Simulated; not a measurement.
**BCl3: single-point calculation**

- system: BCl3
- method: RKS CAM-B3LYP-D4/def2-TZVPP

The geometry comes from this level: PBE0-D4/def2-TZVP.

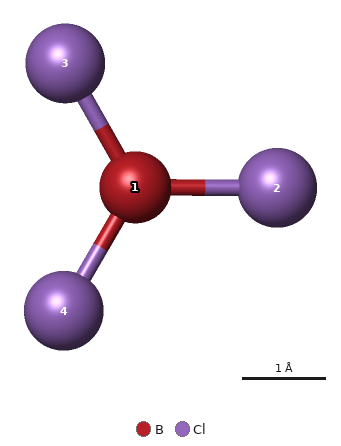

**Figure 1.** The input geometry (ball-and-stick view, seen on its broad side; atoms are numbered from 1 in the order of the input).

The input:
```yaml
crystal:
  periodic: [false, false, false]
  atoms:
    - {symbol: B, position_ang: [-1.354801, -1.494578, 0.360723]}
    - {symbol: Cl, position_ang: [-2.723412, -0.536618, -0.115271]}
    - {symbol: Cl, position_ang: [-0.517191, -2.458106, -0.817165]}
    - {symbol: Cl, position_ang: [-0.823730, -1.488992, 2.014606]}
basis:
  gaussian: {orbitals: def2-TZVPP}
hamiltonian: {xc: {name: CAM-B3LYP}, dispersion: d4}
```

Hardware: 4 threads of Arm Neoverse V1, 23 GiB of memory available, shared host.

Command:
```bash
dft run in.yaml --threads 4 --pin off --events-out ev --progress --plain --max-ram 9574MiB
```

What the program printed:
```
Functional definition: CAM-B3LYP
  name "CAM-B3LYP"
  cite "Yanai, Tew & Handy, Chem. Phys. Lett. 393, 51 (2004) doi:10.1016/j.cplett.2004.06.011"
  cite "Iikura, Tsuneda, Yanai & Hirao, J. Chem. Phys. 115, 3540 (2001) doi:10.1063/1.1383587"
  cite "Becke, Phys. Rev. A 38, 3098 (1988) doi:10.1103/PhysRevA.38.3098"
  cite "Lee, Yang & Parr, Phys. Rev. B 37, 785 (1988) doi:10.1103/PhysRevB.37.785"
  cite "Vosko, Wilk & Nusair, Can. J. Phys. 58, 1200 (1980) doi:10.1139/p80-159"
  parameter alpha = 0.19
  parameter beta = 0.46
  parameter omega = 0.33/bohr
  parameter ac = 0.81
  # Exact exchange under (alpha + beta erf(omega r))/r, Becke's under what is left of 1/r.
  exchange = (1 - alpha - beta)*b88_x + beta*b88_x_sr(omega) + alpha*exact_x + beta*exact_x_lr(omega)
  correlation = (1 - ac)*vwn5_c + ac*lyp_c
1108 factors; their error is unknown
185 factors; integrals over basis functions are off by at most 1.5e-5 eV
mean field evaluation 1: about -38248.9720 eV, gradient 1.4e1 eV
mean field evaluation 2: about -38249.2627 eV, gradient 1.2e1 eV
mean field evaluation 4: about -38249.4857 eV, gradient 1.0e0 eV
mean field evaluation 8: about -38249.5586 eV, gradient 2.9e-3 eV
mean field -38249.55862935 eV, -1405.6453531466 hartree, gradient 3.0e-5 eV, S^2 0.000000; 0 other end points of the search recorded, 0 dependent functions left out
reference -38249.55874607 eV, -1405.6453574358 hartree; 28, 28 occupied and 129, 129 virtual orbitals, 1108 factors
Total energy: -38249.67689769 eV, -1405.6496994277 hartree
```

Key numbers:

```json
{"quantity": "outcome", "value": "converged"}
{"quantity": "total energy", "value": "−38249.6769 eV"}
{"quantity": "mean-field energy", "value": "−38249.5587 eV"}
{"quantity": "dispersion energy", "value": "−0.1182 eV"}
{"quantity": "SCF solution under orbital rotations", "value": "stable"}
{"quantity": "wall time", "value": "1.4 s (CPU time 4.8 s)"}
{"quantity": "peak memory", "value": "0.54 GiB"}
```
